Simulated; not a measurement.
## Run report: Fe₂Cu₂Ge₄O₁₃, field-gradient calculation (part 1 of 4)

Fe₂Cu₂Ge₄O₁₃ (P2₁/m, 42 atoms in the cell), computed with DFT, PBE, plane-wave PAW, default files, scalar-relativistic, spin-polarised.

The structure derives from a Materials Project entry.

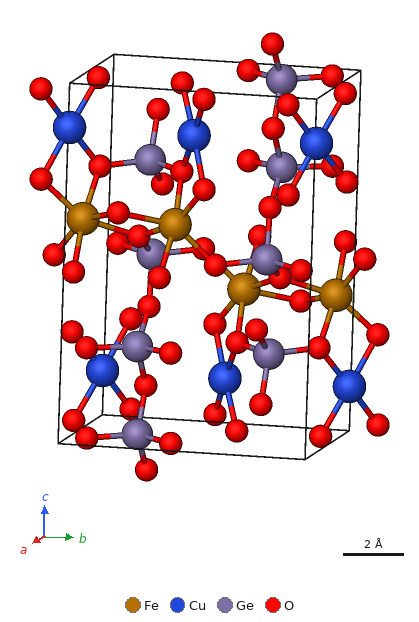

**Figure 1.** The input geometry (ball-and-stick view of the cell of the calculation, seen slightly off an axis; bonded neighbours outside the cell are drawn too).

Input file
```yaml
crystal:
  lattice:
    - [4.967541, 0.0, 0.0]
    - [0.0, 8.709462, 0.0]
    - [-1.300641, 0.0, 12.128895]
  atoms:
    - { symbol: Fe, position: [0.954938, 0.063673, 0.62329], spin: 5.0 }
    - { symbol: Fe, position: [0.045062, 0.563673, 0.37671], spin: 5.0 }
    - { symbol: Fe, position: [0.045062, 0.936327, 0.37671], spin: 5.0 }
    - { symbol: Fe, position: [0.954938, 0.436327, 0.62329], spin: 5.0 }
    - { symbol: Cu, position: [0.957842, 0.997889, 0.873732], spin: 1.0 }
    - { symbol: Cu, position: [0.042158, 0.497889, 0.126268], spin: 1.0 }
    - { symbol: Cu, position: [0.042158, 0.002111, 0.126268], spin: 1.0 }
    - { symbol: Cu, position: [0.957842, 0.502111, 0.873732], spin: 1.0 }
    - { symbol: Ge, position: [0.607369, 0.75, 0.512166] }
    - { symbol: Ge, position: [0.392631, 0.25, 0.487834] }
    - { symbol: Ge, position: [0.393004, 0.75, 0.994371] }
    - { symbol: Ge, position: [0.606996, 0.25, 0.005629] }
    - { symbol: Ge, position: [0.328134, 0.75, 0.745813] }
    - { symbol: Ge, position: [0.671866, 0.25, 0.254187] }
    - { symbol: Ge, position: [0.485802, 0.75, 0.240465] }
    - { symbol: Ge, position: [0.514198, 0.25, 0.759535] }
    - { symbol: O, position: [0.799382, 0.419948, 0.003129] }
    - { symbol: O, position: [0.200618, 0.919948, 0.996871] }
    - { symbol: O, position: [0.200618, 0.580052, 0.996871] }
    - { symbol: O, position: [0.799382, 0.080052, 0.003129] }
    - { symbol: O, position: [0.281437, 0.75, 0.436007] }
    - { symbol: O, position: [0.718563, 0.25, 0.563993] }
    - { symbol: O, position: [0.869647, 0.42022, 0.259269] }
    - { symbol: O, position: [0.130353, 0.92022, 0.740731] }
    - { symbol: O, position: [0.130353, 0.57978, 0.740731] }
    - { symbol: O, position: [0.869647, 0.07978, 0.259269] }
    - { symbol: O, position: [0.206641, 0.423721, 0.495877] }
    - { symbol: O, position: [0.793359, 0.923721, 0.504123] }
    - { symbol: O, position: [0.793359, 0.576279, 0.504123] }
    - { symbol: O, position: [0.206641, 0.076279, 0.495877] }
    - { symbol: O, position: [0.552382, 0.75, 0.871682] }
    - { symbol: O, position: [0.447618, 0.25, 0.128318] }
    - { symbol: O, position: [0.211243, 0.25, 0.668429] }
    - { symbol: O, position: [0.788757, 0.75, 0.331571] }
    - { symbol: O, position: [0.431543, 0.25, 0.346141] }
    - { symbol: O, position: [0.568457, 0.75, 0.653859] }
    - { symbol: O, position: [0.367005, 0.25, 0.887715] }
    - { symbol: O, position: [0.632995, 0.75, 0.112285] }
    - { symbol: O, position: [0.720164, 0.084312, 0.751217] }
    - { symbol: O, position: [0.279836, 0.584312, 0.248783] }
    - { symbol: O, position: [0.279836, 0.915688, 0.248783] }
    - { symbol: O, position: [0.720164, 0.415688, 0.751217] }
magnetization:
  spin_polarized: true
kpoints:
  mp_grid: { grid: [5, 3, 2] }
scf:
  occupations: { method: fermi_dirac, width: 0.02 }
hamiltonian:
  xc: pbe
  pseudopotentials: { kind: paw }
output:
  forces: true
  stress: true
  populations: true
  efg:
    quadrupole_moments_barn: { Fe: 0.16, Cu: -0.22, Ge: -0.196, O: -0.02558 }
    contact_densities: true
```

Launch command:
```bash
dft run input.yaml --threads 4 --pin off --max-ram 8192MiB --backend cpu --events-out ev --progress --plain --runs-dir out
```

Log
```
Warning: where an SCF of this run starts from atoms to list the orders of its open shells, Fe (sites 0, 1, 2, 3, from 0) starts with 4.00 μB on its 3d shell, in the place of the 5.00 μB that the deck gives it: its open shells can hold no more by Hund's first rule. To start from spheres of the given moment, type scf.initial_density.shell_occupations: []
Engine: dft, x86_64-unknown-linux-gnu
Pseudopotentials: kind: paw
Pseudopotential: Fe, paw, valence charge 16, recommended cutoff 420 eV (normal), Fe.paw
Pseudopotential: Cu, paw, valence charge 19, recommended cutoff 420 eV (normal), Cu.paw
Pseudopotential: Ge, paw, valence charge 14, recommended cutoff 420 eV (normal), Ge.paw
Pseudopotential: O, paw, valence charge 6, recommended cutoff 420 eV (normal), O.paw
Functional definition: PBE
  parameter kappa = 0.804
  parameter beta = 0.06672455060314922
  exchange = pbe_x(kappa = kappa, mu = beta*pi^2/3)
  correlation = pbe_c(beta = beta)
Crystal: 42 atoms, lattice volume = 524.752 Å³
Basis set: ecut = 420 eV, 10249 PW (Γ), exchange–correlation on 72×120×180 points (8 copies of the dense FFT grid, shifted against one another)
Bands: 260, of which v1, the nominal top of the filled ones, is band 204 counted from 1 (203 counted from 0)
Symmetry: 4 space group operations
Space group: P21/m (ITA 11), of the structure as read, at distance tolerance 8.1e-5 Å
Magnetic group: BNS 11.50 (UNI 57), of the structure as read, at distance tolerance 8.1e-5 Å
k-points: 12 of 30
Non-local potential: Fe, projectors of the file, l = 0: 3, l = 1: 2, l = 2: 3, l = 3: 1
Non-local potential: Cu, projectors of the file, l = 0: 3, l = 1: 2, l = 2: 3, l = 3: 1
Non-local potential: Ge, projectors of the file, l = 0: 2, l = 1: 2, l = 2: 3, l = 3: 1
Non-local potential: O, projectors of the file, l = 0: 2, l = 1: 2, l = 2: 1
PAW form: soft (Blöchl's): semilocal exchange-correlation on the pseudo side does not see the compensation charge
PAW one-centre angular grid: Fe, 590 points (default); XC on 64 Gauss nodes
PAW one-centre angular grid: Cu, 590 points (default); XC on 64 Gauss nodes
PAW one-centre angular grid: Ge, 590 points (default); XC on 64 Gauss nodes
PAW one-centre angular grid: O, 110 points (default); XC on 64 Gauss nodes
Initial density: superposition of atomic densities (chi_scale 0.1, normalization cell, long waves kept (reshape's long-wave potential 0.41 eV rms))
Starting moments: Σ|m| = 24 μB on 8 of 42 sites
Initial wavefunctions: pseudopotential atomic-orbital guess
Functional: x = pbe(κ = 0.804, μ = 0.2195149727645171), c = pbe(β = 0.06672455060314922)
SCF iter   1: F=—  HF=-93529.969325 eV  |F-HF|=—  |Δ(HF+E_count)|=         —  Δρ=5.35e-2 (↑5.35e-2 ↓4.84e-2)  dr2=4.47e1  dr2_m=1.25e0  M=17.405 μB ∫|m|=18.017 μB  β_m=0.30  ethr=3.10e-3  ⟨swp⟩=6.1  Hψ=22109  notcnv=0  defer=61
Mixer restart at iter 1: flushing history
preconditioner: auto → Kerker (q_TF=auto, 2.616 Å⁻¹)  [metal: Δε(μ)=0.018 eV  Ē_g=17.252 eV  σ=0.020 eV  W_gap=0.22  n_scr=150 (ndim 8)  ℏωp=30.1 eV  f_vac=0.059  D(μ)=21.09/eV (n_scr^D=178)]
spin=Collinear: Kerker preconditioning applied to the charge; magnetization (m = ρ↑ − ρ↓) channel mixes plain (no charge-response kernel on spin).
SCF iter   2: F=—  HF=-93526.112001 eV  |F-HF|=—  |Δ(HF+E_count)|=    3.86e0  Δρ=4.14e-2 (↑4.14e-2 ↓2.84e-2)  dr2=1.50e1  dr2_m=1.57e0  M=18.870 μB ∫|m|=19.328 μB  β_m=0.38  ethr=3.10e-3  ⟨swp⟩=2.5  Hψ=12096  notcnv=0  defer=988
SCF iter   3: F=—  HF=-93525.242361 eV  |F-HF|=—  |Δ(HF+E_count)|=   8.70e-1  Δρ=2.38e-2 (↑2.29e-2 ↓2.38e-2)  dr2=8.69e0  dr2_m=7.53e-1  M=19.235 μB ∫|m|=19.498 μB  β_m=0.49  ethr=3.10e-3  ⟨swp⟩=2.0  Hψ=8248  notcnv=0  defer=983
SCF iter   4: F=—  HF=-93524.663604 eV  |F-HF|=—  |Δ(HF+E_count)|=   5.79e-1  Δρ=1.31e-2 (↑1.31e-2 ↓1.28e-2)  dr2=2.45e0  dr2_m=1.10e-1  M=19.480 μB ∫|m|=19.670 μB  β_m=0.51  ethr=2.13e-3  ⟨swp⟩=2.0  Hψ=7976  notcnv=0  defer=982
SCF iter   5: F=—  HF=-93524.546366 eV  |F-HF|=—  |Δ(HF+E_count)|=   1.17e-1  Δρ=5.56e-3 (↑3.85e-3 ↓5.56e-3)  dr2=7.90e-1  dr2_m=2.86e-2  M=19.839 μB ∫|m|=19.931 μB  β_m=0.61  ethr=6.00e-4  ⟨swp⟩=2.1  Hψ=8447  notcnv=0  defer=980
SCF iter   6: F=—  HF=-93524.596121 eV  |F-HF|=—  |Δ(HF+E_count)|=   4.98e-2  Δρ=2.89e-3 (↑2.89e-3 ↓2.59e-3)  dr2=4.64e-1  dr2_m=5.85e-3  M=19.922 μB ∫|m|=20.015 μB  β_m=0.68  ethr=1.94e-4  ⟨swp⟩=2.0  Hψ=7021  notcnv=0  defer=980
SCF iter   7: F=—  HF=-93524.640426 eV  |F-HF|=—  |Δ(HF+E_count)|=   4.43e-2  Δρ=4.38e-3 (↑4.38e-3 ↓3.76e-3)  dr2=5.29e-1  dr2_m=1.49e-3  M=19.958 μB ∫|m|=20.046 μB  β_m=0.57  ethr=1.14e-4  ⟨swp⟩=2.0  Hψ=7282  notcnv=0  defer=980
SCF iter   8: F=—  HF=-93524.618501 eV  |F-HF|=—  |Δ(HF+E_count)|=   2.19e-2  Δρ=2.44e-3 (↑2.44e-3 ↓2.29e-3)  dr2=2.86e-1  dr2_m=2.38e-3  M=19.968 μB ∫|m|=20.055 μB  β_m=0.54  ethr=1.14e-4  ⟨swp⟩=2.0  Hψ=7094  notcnv=0  defer=980
SCF iter   9: F=—  HF=-93524.597554 eV  |F-HF|=—  |Δ(HF+E_count)|=         —  Δρ=1.19e-3 (↑1.19e-3 ↓1.12e-3)  dr2=8.94e-2  dr2_m=2.63e-3  M=19.972 μB ∫|m|=20.060 μB  β_m=0.54  ethr=7.00e-5  ⟨swp⟩=2.0  Hψ=6860  notcnv=0  defer=980
preconditioner: auto → Resta (q_TF=auto, 2.616 Å⁻¹)  ε∞=4.2  [insulator: Δε(μ)=0.089 eV  Ē_g=16.927 eV  σ=0.020 eV  W_gap=0.80  n_scr=150 (ndim 8)  ℏωp=30.1 eV  f_vac=0.140  D(μ)=1.61/eV (n_scr^D=4)  ε∞_Penn≈4.2]
spin=Collinear: Resta preconditioning applied to the charge; magnetization (m = ρ↑ − ρ↓) channel mixes plain (no charge-response kernel on spin).
SCF iter  10: F=—  HF=-93524.590314 eV  |F-HF|=—  |Δ(HF+E_count)|=   7.24e-3  Δρ=9.46e-4 (↑8.72e-4 ↓9.46e-4)  dr2=3.45e-2  dr2_m=1.76e-3  M=19.968 μB ∫|m|=20.055 μB  β_m=0.50  ethr=2.19e-5  ⟨swp⟩=2.0  Hψ=6661  notcnv=0  defer=980
SCF iter  11: F=—  HF=-93524.587552 eV  |F-HF|=—  |Δ(HF+E_count)|=   2.76e-3  Δρ=3.79e-4 (↑3.71e-4 ↓3.79e-4)  dr2=2.88e-3  dr2_m=3.84e-4  M=19.957 μB ∫|m|=20.045 μB  β_m=0.69  ethr=8.46e-6  ⟨swp⟩=2.0  Hψ=6579  notcnv=0  defer=980
SCF iter  12: F=—  HF=-93524.587606 eV  |F-HF|=—  |Δ(HF+E_count)|=   5.44e-5  Δρ=1.21e-4 (↑1.08e-4 ↓1.21e-4)  dr2=2.29e-4  dr2_m=1.07e-5  M=19.951 μB ∫|m|=20.039 μB  β_m=0.77  ethr=7.05e-7  ⟨swp⟩=2.0  Hψ=8384  notcnv=0  defer=980
SCF iter  13: F=—  HF=-93524.587727 eV  |F-HF|=—  |Δ(HF+E_count)|=   1.21e-4  Δρ=6.79e-5 (↑6.79e-5 ↓6.72e-5)  dr2=7.20e-5  dr2_m=1.65e-6  M=19.952 μB ∫|m|=20.039 μB  β_m=0.78  ethr=5.61e-8  ⟨swp⟩=2.0  Hψ=9407  notcnv=0  defer=980
SCF iter  14: F=—  HF=-93524.587886 eV  |F-HF|=—  |Δ(HF+E_count)|=   1.59e-4  Δρ=5.65e-5 (↑4.12e-5 ↓5.65e-5)  dr2=3.93e-5  dr2_m=9.72e-7  M=19.952 μB ∫|m|=20.040 μB  β_m=0.69  ethr=1.76e-8  ⟨swp⟩=2.0  Hψ=9356  notcnv=0  defer=980
SCF iter  15: F=—  HF=-93524.587890 eV  |F-HF|=—  |Δ(HF+E_count)|=   3.95e-6  Δρ=2.63e-5 (↑2.32e-5 ↓2.63e-5)  dr2=1.20e-5  dr2_m=1.04e-7  M=19.952 μB ∫|m|=20.039 μB  β_m=0.67  ethr=9.63e-9  ⟨swp⟩=2.0  Hψ=8768  notcnv=0  defer=980
SCF iter  16: F=—  HF=-93524.587890 eV  |F-HF|=—  |Δ(HF+E_count)|=   5.05e-7  Δρ=1.26e-5 (↑7.19e-6 ↓1.26e-5)  dr2=1.84e-6  dr2_m=1.15e-7  M=19.952 μB ∫|m|=20.040 μB  β_m=0.72  ethr=2.95e-9  ⟨swp⟩=2.0  Hψ=7340  notcnv=0  defer=980
SCF iter  17: F=—  HF=-93524.587891 eV  |F-HF|=—  |Δ(HF+E_count)|=   7.62e-7  Δρ=5.43e-6 (↑5.43e-6 ↓5.05e-6)  dr2=4.49e-7  dr2_m=4.95e-9  M=19.952 μB ∫|m|=20.040 μB  β_m=0.66  ethr=4.50e-10  ⟨swp⟩=2.0  Hψ=10348  notcnv=0  defer=980
SCF iter  18: F=-93524.587891 eV  HF=-93524.587891 eV  |F-HF|=1.36e-8  |Δ(HF+E_count)|=   1.33e-7  Δρ=2.09e-6 (↑1.91e-6 ↓2.09e-6)  dr2=6.67e-8  dr2_m=2.93e-9  M=19.952 μB ∫|m|=20.040 μB  ethr=2.45e-11  ⟨swp⟩=9.0  Hψ=30393  notcnv=0
SCF 1 converged in 18 iterations: F = -93524.587891 eV  dr2 = 6.67e-8
  greatest PAW one-centre occupation: 1.003 electrons in one spin orbital (limit 2), on the Fe atom at site 2 (counted from 0), in its partial waves of l = 1
```

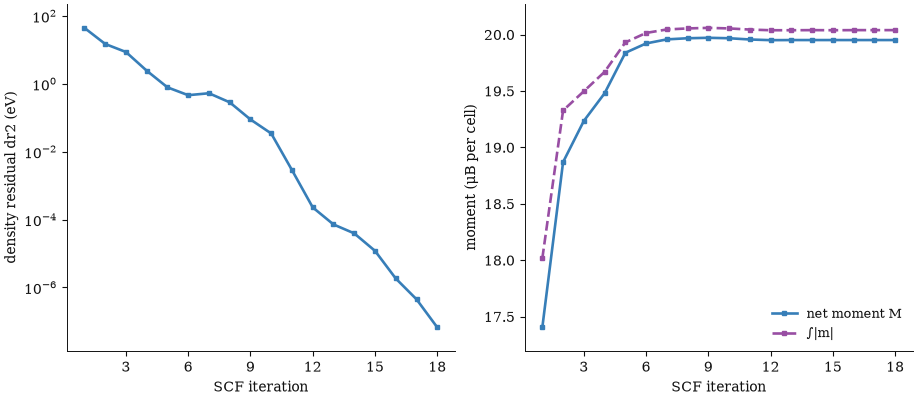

**Figure 2.** Convergence of the self-consistent field: density residual dr2 and magnetic moment against the SCF iteration. The residual falls almost steadily, with no more than small rises. The net moment goes from 17.4 to 20.0 μB per cell.

```
WARN: an SCF from ferrimagnetic starting moments (-5.00, -5.00, 5.00, 5.00, 1.00, 1.00, 1.00, 1.00, 0.00, 0.00, 0.00, 0.00, 0.00, 0.00, 0.00, 0.00, 0.00, 0.00, 0.00, 0.00, 0.00, 0.00, 0.00, 0.00, 0.00, 0.00, 0.00, 0.00, 0.00, 0.00, 0.00, 0.00, 0.00, 0.00, 0.00, 0.00, 0.00, 0.00, 0.00, 0.00, 0.00, 0.00 Bohr magnetons, atom by atom) was not made, by what the run has read of turns of its moments that order reads lower: the deck asks for what bars it, or types moments that do (magnetization.spin_polarized, in the input reference, names some of the keys), or the run goes by scf.lower_state_search: light, the default, which as a rule tries one only behind a close that has lost an order of both signs, or on which an open d or half-filled 4f shell of a PAW file has lost a moment that was set nearer to Hund's than to what is left; or, under a Hubbard U, one that names an f shell that the input leaves bare beside given moments, or a larger moment for a shell of low spin that is given one. standard, with a start from the atoms, tries one behind each close (in a relaxation, ahead of its steps or at their end). To set out from that order, type those moments (crystal.atoms[].spin; where shells were raised to Hund's moment, beside crystal.symmetry.detect: false) under scf.lower_state_search: light. The bands of the close that named these starting moments, or of the one ahead of a search that led to it (under cold or Methfessel-Paxton smearing those of the Gaussian ahead of it) read a cost of -319.98 meV for the turn to them, carried on from a small turn (-319.98 by the pairs of d shells alone)
SCF converged after 18 iterations
Magnetization: 19.9519 μB (213.9759 up, 194.0241 down)
Absolute magnetization: 20.0401 μB (∫|ρ↑−ρ↓|, with the PAW one-centre terms)
Spin contamination: 0.0627 ħ² per cell (⟨S²⟩ above its minimum at these occupations)
Per-site moments (μB) at R_I (Å): [(3.7747048979463607, 0.8244088717711605), (3.7747048979463576, 0.8244088717711605), (3.774704897946361, 0.8244088717711605), (3.774704897946356, 0.8244088717711605), (0.047743109212935016, 0.8025479317446594), (0.047743109212935765, 0.8025479317446594), (0.047743109212935744, 0.8025479317446593), (0.04774310921293524, 0.8025479317446592), (0.012168813529848629, 0.7258228817917981), (0.012168813529848607, 0.7258228817917984), (0.00013501220874982754, 0.7276084033578983), (0.00013501220874982992, 0.7276084033578983), (0.0063159706220181884, 0.7107639569417069), (0.00631597062201837, 0.7107639569417069), (0.006929269211440678, 0.7313345386687604), (0.0069292692114405205, 0.7313345386687603), (0.00472435073596407, 0.7276084033578983), (0.004724350735964104, 0.7276084033578983), (0.004724350735964183, 0.7276084033578983), (0.004724350735964318, 0.7276084033578984), (0.1764193531415468, 0.7337102083688289), (0.17641935314154722, 0.7337102083688288), (0.11556758791412919, 0.7325808799693817), (0.11556758791412935, 0.7325808799693823), (0.11556758791412922, 0.7325808799693816), (0.11556758791412941, 0.7325808799693817), (0.2210827186788932, 0.7346427068396388), (0.2210827186788932, 0.7346427068396388), (0.22108271867889337, 0.7346427068396386), (0.22108271867889345, 0.7346427068396387), (0.020868207807366895, 0.7285435262733986), (0.020868207807366833, 0.7285435262733985), (0.16838022136516387, 0.7313345386687603), (0.16838022136516406, 0.7313345386687604), (0.01708469653561376, 0.7107639569417069), (0.017084696535614015, 0.7107639569417069), (0.016829686181941073, 0.7291437246792168), (0.01682968618194104, 0.729143724679217), (0.114401335344383, 0.7334687807164192), (0.11440133534438293, 0.7334687807164191), (0.1144013353443831, 0.7334687807164193), (0.11440133534438286, 0.7334687807164192)]
Free energy (F): -93524.587891 eV
Harris-Foulkes:  -93524.587891 eV  (|F-HF|=1.36e-8)
Internal energy: -93524.583253 eV  (E = F + TS)
E sigma→0 (E₀):  -93524.585572 eV
Entropy (-TS):   -0.004639 eV (-0.110 meV/atom)
Fermi energy:    7.497180 eV
--- Per-component energies (eV) ---
  E_band       = -5287.958185
  E_kinetic    = 7955.801645
  E_local      = -64135.717423  (includes V_loc(G=0)·N_el)
  E_nonlocal   = 7127.389817
  E_hartree    = 27126.004487
  E_xc         = -3312.310075
  E_vxc        = -3982.244229  (∫ρ·V_xc dr)
  E_paw        = -32436.047944  (= ΣΔE_a)
  E_vpaw       = -6505.308799  (= ΣTr[D̂ρ^β])
  E_aug_tail   = 0.069207  (compensation charges beyond the density's cutoff)
  E_ewald      = -35849.772968
  E_smearing   = -0.004639  (= −TS)
  E_closure    = -0.000000  (closes the sum)
  Σ components = -93524.587891   (vs F -93524.587891, Δ=0.00e0)
```

The run behind this (42 atoms in its input) took 3.6 min on 4 threads of Intel Xeon Platinum 8259CL (Skylake/Cascade Lake), with a peak memory of 4.2 GiB. The host was shared, and the program was a development build.
